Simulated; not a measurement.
# Collinear magnetic orders of Mn3CuN

Does Mn3CuN prefer parallel or opposed moments?

Main program and level: unnamed code; PBEsol; plane-wave spin-polarised DFT, collinear, PAW, self-consistent single point; PAW set soft_1.

**1. The structure**

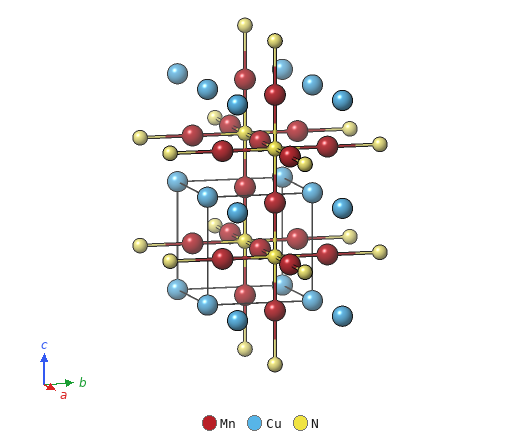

The cell as given, slightly off an axis (manganese red, copper blue, nitrogen yellow). 2×1×2 cells are drawn. Some periodic images of atoms are drawn too.

**2. Start 1: ferro +++**

The density is converged from the given moments; the state reached depends on that start.

All moments start parallel, the simplest order.

input.yaml reads:

```yaml
crystal:
  lattice:
    - [3.828847, 0.0, 0.0]
    - [0.0, 3.828847, 0.0]
    - [0.0, 0.0, 3.828847]
  atoms:
    - { symbol: Mn, position: [0.0, 0.5, 0.5], spin: 3.5 }
    - { symbol: Mn, position: [0.5, 0.5, 0.0], spin: 3.5 }
    - { symbol: Mn, position: [0.5, 0.0, 0.5], spin: 3.5 }
    - { symbol: Cu, position: [0.0, 0.0, 0.0] }
    - { symbol: "N", position: [0.5, 0.5, 0.5] }
magnetization:
  spin_polarized: true
kpoints:
  mp_grid: { grid: [10, 10, 10] }
hamiltonian:
  xc: pbesol
  pseudopotentials: { kind: paw, paw: { folder: soft_1 }, xc_functional: pbe }
scf:
  occupations: { method: fermi_dirac, width: 0.1 }
  lower_state_search: "off"
checkpoint:
  write: ground.run
  compress: false
  write_wavefunctions: false
  write_every: 100000
```

Launch:

```bash
$ dft run input.yaml --threads 4 --pin off --max-ram 8192MiB --backend cpu --events-out ev --progress --plain --runs-dir out
```

Numbers of over 12 decimals in the logs are rounded to 6 here.

Output:

```text
Engine: dft, aarch64-unknown-linux-gnu
Pseudopotentials: kind: paw
Pseudopotential: Mn, paw, valence charge 15, recommended cutoff 420 eV (normal), soft_1/Mn.paw
Pseudopotential: Cu, paw, valence charge 19, recommended cutoff 420 eV (normal), soft_1/Cu.paw
Pseudopotential: N, paw, valence charge 5, recommended cutoff 420 eV (normal), soft_1/N.paw
Functional definition: PBEsol
  exchange = pbesol_x
  correlation = pbesol_c
Crystal: 5 atoms, lattice volume = 56.131 Å³
Basis set: ecut = 420 eV, 1045 PW (Γ)
Bands: 48, of which v1, the nominal top of the filled ones, is band 35 counted from 1 (34 counted from 0)
Symmetry: 48 space group operations
Space group: Pm-3m (ITA 221), of the structure as read, at distance tolerance 3.8e-5 Å
Magnetic group: BNS 221.92 (UNI 1594), of the structure as read, at distance tolerance 3.8e-5 Å
k-points: 56 of 1000
Non-local potential: Mn, projectors of the file, l = 0: 3, l = 1: 2, l = 2: 3, l = 3: 1
Non-local potential: Cu, projectors of the file, l = 0: 3, l = 1: 2, l = 2: 3, l = 3: 1
Non-local potential: N, projectors of the file, l = 0: 2, l = 1: 2, l = 2: 1
PAW form: soft (Blöchl's): semilocal exchange-correlation on the pseudo side does not see the compensation charge
PAW frozen core: Mn, regenerated for the run's functional, and the local potential with it (the file was generated under x = pbe(κ = 0.804, μ = 0.219515), c = pbe(β = 0.066725))
PAW frozen core: Cu, regenerated for the run's functional, and the local potential with it (the file was generated under x = pbe(κ = 0.804, μ = 0.219515), c = pbe(β = 0.066725))
PAW frozen core: N, regenerated for the run's functional, and the local potential with it (the file was generated under x = pbe(κ = 0.804, μ = 0.219515), c = pbe(β = 0.066725))
PAW one-centre angular grid: Mn, 590 points (default); XC on 64 Gauss nodes
PAW one-centre angular grid: Cu, 590 points (default); XC on 64 Gauss nodes
PAW one-centre angular grid: N, 110 points (default); XC on 64 Gauss nodes
Initial density: superposition of atomic densities (chi_scale 0.1, normalization cell, long waves kept (reshape's long-wave potential 0.01 eV rms))
Starting moments: Σ|m| = 10.5 μB on 3 of 5 sites
Initial wavefunctions: pseudopotential atomic-orbital guess
Functional: x = pbesol(κ = 0.804, μ = 0.123457), c = pbesol(β = 0.046)
SCF iter   1: F=—  HF=-18575.365220 eV  |F-HF|=—  |Δ(HF+E_count)|=         —  Δρ=1.94e-1 (↑9.25e-2 ↓1.94e-1)  dr2=3.79e1  dr2_m=1.61e0  M=8.939 μB ∫|m|=9.248 μB  β_m=0.30  ethr=3.10e-3  ⟨swp⟩=5.8  Hψ=16793  notcnv=0  defer=30
preconditioner: auto → Kerker (q_TF=auto, 2.824 Å⁻¹)  [metal: Δε(μ)=0.010 eV  Ē_g=8.378 eV  σ=0.100 eV  W_gap=0.02  n_scr=18 (ndim 8)  ℏωp=30.1 eV  f_vac=0.000  D(μ)=6.04/eV (n_scr^D=80)]
spin=Collinear: Kerker preconditioning applied to the charge; magnetization (m = ρ↑ − ρ↓) channel mixes plain (no charge-response kernel on spin).
SCF iter   2: F=—  HF=-18575.945207 eV  |F-HF|=—  |Δ(HF+E_count)|=   5.80e-1  Δρ=8.74e-2 (↑8.74e-2 ↓8.17e-2)  dr2=6.76e0  dr2_m=8.31e-1  M=8.270 μB ∫|m|=8.794 μB  β_m=0.30  ethr=3.10e-3  ⟨swp⟩=3.3  Hψ=14134  notcnv=0  defer=265
SCF iter   3: F=—  HF=-18574.066697 eV  |F-HF|=—  |Δ(HF+E_count)|=    1.88e0  Δρ=3.87e-2 (↑3.87e-2 ↓3.05e-2)  dr2=2.33e-1  dr2_m=4.74e-1  M=8.569 μB ∫|m|=9.112 μB  β_m=0.30  ethr=3.10e-3  ⟨swp⟩=2.0  Hψ=11363  notcnv=0  defer=284
SCF iter   4: F=—  HF=-18574.130204 eV  |F-HF|=—  |Δ(HF+E_count)|=   6.35e-2  Δρ=4.28e-2 (↑1.74e-2 ↓4.28e-2)  dr2=8.43e-1  dr2_m=3.17e-1  M=8.633 μB ∫|m|=9.166 μB  β_m=0.30  ethr=3.38e-4  ⟨swp⟩=2.0  Hψ=11365  notcnv=0  defer=283
SCF iter   5: F=—  HF=-18574.088265 eV  |F-HF|=—  |Δ(HF+E_count)|=   4.19e-2  Δρ=2.32e-2 (↑2.32e-2 ↓1.90e-2)  dr2=6.82e-2  dr2_m=2.04e-1  M=8.363 μB ∫|m|=8.938 μB  β_m=0.30  ethr=3.38e-4  ⟨swp⟩=2.0  Hψ=7999  notcnv=0  defer=283
Mixer restart at iter 5: flushing history
spin-set hold released at iteration 5 (the charge has settled, or the pull on large starting moments outlasts its swing): the magnetisation degrees of freedom join the quasi-Newton model from the next iteration; the mixer history was flushed
SCF iter   6: F=—  HF=-18574.118540 eV  |F-HF|=—  |Δ(HF+E_count)|=   3.03e-2  Δρ=1.78e-2 (↑1.78e-2 ↓1.65e-2)  dr2=3.77e-3  dr2_m=1.50e-1  M=8.262 μB ∫|m|=8.846 μB  β_m=0.65  ethr=9.88e-5  ⟨swp⟩=2.0  Hψ=6962  notcnv=0  defer=283
SCF iter   7: F=—  HF=-18574.236450 eV  |F-HF|=—  |Δ(HF+E_count)|=   1.18e-1  Δρ=2.14e-2 (↑2.10e-2 ↓2.14e-2)  dr2=4.24e-1  dr2_m=8.49e-2  M=7.819 μB ∫|m|=8.439 μB  β_m=0.49  ethr=5.47e-6  ⟨swp⟩=3.1  Hψ=11088  notcnv=0  defer=283
SCF iter   8: F=—  HF=-18574.195447 eV  |F-HF|=—  |Δ(HF+E_count)|=   4.10e-2  Δρ=6.24e-3 (↑3.97e-3 ↓6.24e-3)  dr2=7.64e-3  dr2_m=1.11e-2  M=7.546 μB ∫|m|=8.169 μB  β_m=0.82  ethr=5.47e-6  ⟨swp⟩=2.8  Hψ=11490  notcnv=0  defer=286
SCF iter   9: F=—  HF=-18574.210141 eV  |F-HF|=—  |Δ(HF+E_count)|=   1.47e-2  Δρ=5.18e-3 (↑4.92e-3 ↓5.18e-3)  dr2=2.91e-2  dr2_m=2.94e-3  M=7.326 μB ∫|m|=7.921 μB  β_m=0.81  ethr=5.47e-6  ⟨swp⟩=2.0  Hψ=9734  notcnv=0  defer=286
SCF iter  10: F=—  HF=-18574.207838 eV  |F-HF|=—  |Δ(HF+E_count)|=   2.30e-3  Δρ=2.75e-3 (↑2.75e-3 ↓1.70e-3)  dr2=7.25e-3  dr2_m=5.05e-4  M=7.200 μB ∫|m|=7.788 μB  β_m=0.65  ethr=5.47e-6  ⟨swp⟩=2.0  Hψ=10160  notcnv=0  defer=286
SCF iter  11: F=—  HF=-18574.206375 eV  |F-HF|=—  |Δ(HF+E_count)|=   1.46e-3  Δρ=1.64e-3 (↑7.17e-4 ↓1.64e-3)  dr2=1.07e-3  dr2_m=3.83e-4  M=7.186 μB ∫|m|=7.771 μB  β_m=0.83  ethr=5.47e-6  ⟨swp⟩=2.0  Hψ=9185  notcnv=0  defer=284
SCF iter  12: F=—  HF=-18574.206606 eV  |F-HF|=—  |Δ(HF+E_count)|=   2.30e-4  Δρ=8.28e-4 (↑4.16e-4 ↓8.28e-4)  dr2=3.53e-4  dr2_m=9.73e-5  M=7.190 μB ∫|m|=7.775 μB  β_m=0.91  ethr=1.55e-6  ⟨swp⟩=1.9  Hψ=6387  notcnv=0  defer=279
SCF iter  13: F=—  HF=-18574.206593 eV  |F-HF|=—  |Δ(HF+E_count)|=   1.32e-5  Δρ=1.44e-4 (↑1.08e-4 ↓1.44e-4)  dr2=2.59e-5  dr2_m=1.28e-6  M=7.177 μB ∫|m|=7.759 μB  β_m=0.83  ethr=5.12e-7  ⟨swp⟩=2.1  Hψ=6642  notcnv=0  defer=279
SCF iter  14: F=—  HF=-18574.206588 eV  |F-HF|=—  |Δ(HF+E_count)|=   4.23e-6  Δρ=8.85e-5 (↑4.35e-5 ↓8.85e-5)  dr2=7.29e-6  dr2_m=4.09e-7  M=7.176 μB ∫|m|=7.758 μB  β_m=0.91  ethr=3.75e-8  ⟨swp⟩=1.7  Hψ=6355  notcnv=0  defer=279
SCF iter  15: F=—  HF=-18574.206588 eV  |F-HF|=—  |Δ(HF+E_count)|=   4.93e-7  Δρ=1.66e-5 (↑9.53e-6 ↓1.66e-5)  dr2=2.47e-7  dr2_m=3.02e-8  M=7.175 μB ∫|m|=7.757 μB  β_m=0.96  ethr=1.06e-8  ⟨swp⟩=1.0  Hψ=5085  notcnv=0  defer=279
SCF iter  16: F=-18574.206588 eV  HF=-18574.206588 eV  |F-HF|=1.19e-8  |Δ(HF+E_count)|=   9.00e-9  Δρ=3.72e-6 (↑2.27e-6 ↓3.72e-6)  dr2=1.63e-8  dr2_m=9.56e-10  M=7.176 μB ∫|m|=7.757 μB  ethr=1.45e-10  ⟨swp⟩=2.0  Hψ=9648  notcnv=0
SCF 1 converged in 16 iterations: F = -18574.206588 eV  dr2 = 1.63e-8
  greatest PAW one-centre occupation: 1.001 electrons in one spin orbital (limit 2), on the Mn atom at site 2 (counted from 0), in its partial waves of l = 1
SCF converged after 16 iterations
Magnetization: 7.1757 μB (38.0879 up, 30.9121 down)
Absolute magnetization: 7.7621 μB (∫|ρ↑−ρ↓|, with the PAW one-centre terms)
Spin contamination: 0.1255 ħ² per cell (⟨S²⟩ above its minimum at these occupations)
Per-site moments (μB) at R_I (Å): [(2.070298, 0.78969969375), (2.070298, 0.78969969375), (2.070298, 0.78969969375), (0.158430, 1.116804), (-0.112238, 0.78969969375)]
Free energy (F): -18574.206588 eV
Harris-Foulkes:  -18574.206588 eV  (|F-HF|=1.19e-8)
Internal energy: -18574.045816 eV  (E = F + TS)
E sigma→0 (E₀):  -18574.126202 eV
Entropy (-TS):   -0.160771 eV (-32.154 meV/atom)
Fermi energy:    16.161459 eV
--- Per-component energies (eV) ---
  E_band       = -1001.318618
  E_kinetic    = 1346.419298
  E_local      = -10931.076185  (includes V_loc(G=0)·N_el)
  E_nonlocal   = 2303.937045
  E_hartree    = 4332.124906
  E_xc         = -452.906894
  E_vxc        = -581.777353  (∫ρ·V_xc dr)
  E_paw        = -5792.976519  (= ΣΔE_a)
  E_vpaw       = -1803.077751  (= ΣTr[D̂ρ^β])
  E_aug_tail   = 0.001971  (compensation charges beyond the density's cutoff)
  E_ewald      = -9380.312692
  E_core_change = 0.743253  (= ΣΔE_core)
  E_smearing   = -0.160771  (= −TS)
  E_closure    = 0.000000  (closes the sum)
  Σ components = -18574.206588   (vs F -18574.206588, Δ=0.00e0)
```

Elapsed: 6.6 s, on 4 threads of Arm Neoverse V2, shared host; peak memory 0.5 GiB; 25 s of CPU time.

In the SCF lines HF is the Harris–Foulkes energy and dr2 the Hartree energy of the density residual, in eV; the loop may stop once dr2 is under the threshold and the program's other checks hold. Hψ counts applications of the Hamiltonian.

Site moment by atom:

```csv
atom,site moment (μB)
Mn1,2.07
Mn2,2.07
Mn3,2.07
Cu4,0.16
N5,-0.11
```

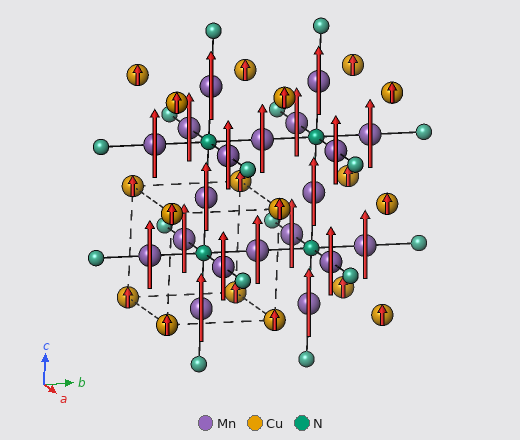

Site moment as arrows, the longest 2.07 μB. Up and down stand for the sign. Arrows give size and sign along the axis of quantisation, drawn up and down the page. Each arrow also spans its atom, so small moments look longer than they are. 1×2×2 cells are drawn. Some periodic images of atoms are drawn too.

The run ends ferromagnetic, with moments up to 2.07 μB.

**3. Start 2: ferri ++−**

Opposed moments come next; the k mesh has the same density, so that energies compare.

Changes to input.yaml since step 2:

```diff
@@ -8,3 +8,3 @@
     - { symbol: Mn, position: [0.5, 0.5, 0.0], spin: 3.5 }
-    - { symbol: Mn, position: [0.5, 0.0, 0.5], spin: 3.5 }
+    - { symbol: Mn, position: [0.5, 0.0, 0.5], spin: -3.5 }
     - { symbol: Cu, position: [0.0, 0.0, 0.0] }
```

Output:

```text
[...]
Crystal: 5 atoms, lattice volume = 56.131 Å³
Basis set: ecut = 420 eV, 1045 PW (Γ)
Bands: 48, of which v1, the nominal top of the filled ones, is band 35 counted from 1 (34 counted from 0)
Symmetry: 16 space group operations
[...]
k-points: 126 of 1000
[...]
Starting moments: Σ|m| = 10.5 μB on 3 of 5 sites
[...]
SCF iter   1: F=—  HF=-18575.523197 eV  |F-HF|=—  |Δ(HF+E_count)|=         —  Δρ=1.60e-1 (↑1.22e-1 ↓1.60e-1)  dr2=3.59e1  dr2_m=7.45e-1  M=2.832 μB ∫|m|=8.870 μB  β_m=0.30  ethr=3.10e-3  ⟨swp⟩=5.2  Hψ=37520  notcnv=0  defer=165
[...]
SCF iter  20: F=-18574.341734 eV  HF=-18574.341734 eV  |F-HF|=6.61e-9  |Δ(HF+E_count)|=   2.68e-8  Δρ=2.55e-6 (↑2.55e-6 ↓2.01e-6)  dr2=1.10e-8  dr2_m=8.09e-10  M=0.918 μB ∫|m|=6.973 μB  ethr=1.45e-10  ⟨swp⟩=1.0  Hψ=24502  notcnv=0
SCF 1 converged in 20 iterations: F = -18574.341734 eV  dr2 = 1.10e-8
[...]
SCF converged after 20 iterations
Magnetization: 0.9176 μB (34.9588 up, 34.0412 down)
Absolute magnetization: 6.9999 μB (∫|ρ↑−ρ↓|, with the PAW one-centre terms)
[...]
Per-site moments (μB) at R_I (Å): [(1.635051, 0.78969969375), (1.635051, 0.78969969375), (-2.409906, 0.78969969375), (0.00618271, 1.116804), (-0.025046, 0.78969969375)]
Free energy (F): -18574.341734 eV
[...]
Internal energy: -18574.173737 eV  (E = F + TS)
E sigma→0 (E₀):  -18574.257736 eV
Entropy (-TS):   -0.167997 eV (-33.599 meV/atom)
Fermi energy:    16.218587 eV
[...]
```

Elapsed: 17 s, on 4 threads; peak memory 0.7 GiB.

Site moment by atom:

```csv
atom,site moment (μB)
Mn1,1.64
Mn2,1.64
Mn3,-2.41
Cu4,0.01
N5,-0.03
```

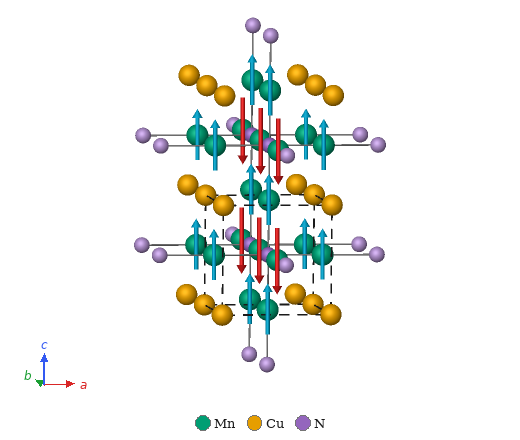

Site moment as arrows, the longest 2.41 μB. Up and down stand for the sign. Arrows give size and sign along the axis of quantisation, drawn up and down the page. The two directions have two colours. 1×2×2 cells are drawn. Some periodic images of atoms are drawn too.

The run ends ferrimagnetic, with moments up to 2.41 μB, 27.0 meV an atom below the first run in free energy.

**4. Run 3 (antiferro q=(0,1/2,1/2) +−+−+−)**

Wavevectors q are in fractions of the reciprocal vectors of the first cell as typed.

This order needs a doubled cell of 10 atoms.

input.yaml, the sections that differ from step 3:

```yaml
crystal:
  lattice:
    - [3.828847, 0.0, 0.0]
    - [0.0, 7.657694, 0.0]
    - [0.0, 3.828847, 3.828847]
  atoms:
    - { symbol: Mn, position: [0.0, 0.0, 0.5], spin: 3.5 }
    - { symbol: Mn, position: [0.0, 0.5, 0.5], spin: -3.5 }
    - { symbol: Mn, position: [0.5, 0.25, 0.0], spin: 3.5 }
    - { symbol: Mn, position: [0.5, 0.75, 0.0], spin: -3.5 }
    - { symbol: Mn, position: [0.5, 0.75, 0.5], spin: 3.5 }
    - { symbol: Mn, position: [0.5, 0.25, 0.5], spin: -3.5 }
    - { symbol: Cu, position: [0.0, 0.0, 0.0] }
    - { symbol: Cu, position: [0.0, 0.5, 0.0] }
    - { symbol: "N", position: [0.5, 0.0, 0.5] }
    - { symbol: "N", position: [0.5, 0.5, 0.5] }
kpoints:
  mp_grid: { grid: [10, 5, 10] }
# magnetization, hamiltonian, scf, checkpoint: as in step 3
```

Output:

```text
[...]
Crystal: 10 atoms, lattice volume = 112.262 Å³
Basis set: ecut = 420 eV, 2137 PW (Γ)
Bands: 96, of which v1, the nominal top of the filled ones, is band 69 counted from 1 (68 counted from 0)
Symmetry: 4 space group operations
[...]
k-points: 108 of 500 (time reversal used)
[...]
Starting moments: Σ|m| = 21 μB on 6 of 10 sites
[...]
Free energy (F): -37148.671380 eV
[...]
Internal energy: -37148.334753 eV  (E = F + TS)
E sigma→0 (E₀):  -37148.503067 eV
Entropy (-TS):   -0.336627 eV (-33.663 meV/atom)
Fermi energy:    16.185571 eV
[...]
[key lines of the parts left out:]
SCF converged after 18 iterations
Magnetization: 0.0000 μB (69.0000 up, 69.0000 down)
```

It took 63 s on 4 threads; peak memory 1.5 GiB; 4.1 min of CPU time.

Site moment by atom:

```csv
atom,site moment (μB)
Mn1,2.37
Mn2,-2.37
Mn3,1.90
Mn4,-1.90
Mn5,1.90
Mn6,-1.90
Cu7,-0.01
Cu8,0.01
N9,-0.02
N10,0.02
```

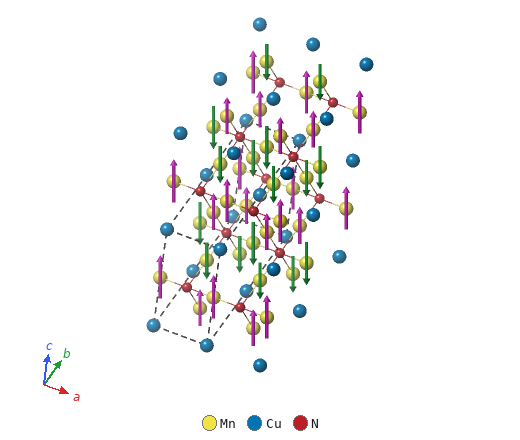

Site moment as arrows, the longest 2.37 μB. Up and down stand for the sign. Arrows give size and sign along the axis of quantisation, drawn up and down the page. The two directions have two colours. 2×1×2 cells are drawn. Some periodic images of atoms are drawn too.

The run ends antiferromagnetic, with moments up to 2.37 μB, 25.8 meV an atom below the first run in free energy.

[end of part 1 of 2]

[Logs and program files are shortened in this print: banners, set-up blocks, solver, clock and traceback lines can be left out without a mark of their own.]

[Logs are printed without paths, hosts, clocks, repeated set-up lines and the standing remarks that a program may print on its own settings, such as how far it seeks lower states.]

[Hosts, paths, dates, database ids (printed as entryN), source tags and the programs' standing remarks are cut or masked in the printed files.]

[Where a cell is said to come from a database of computed structures, the database is the Materials Project.]
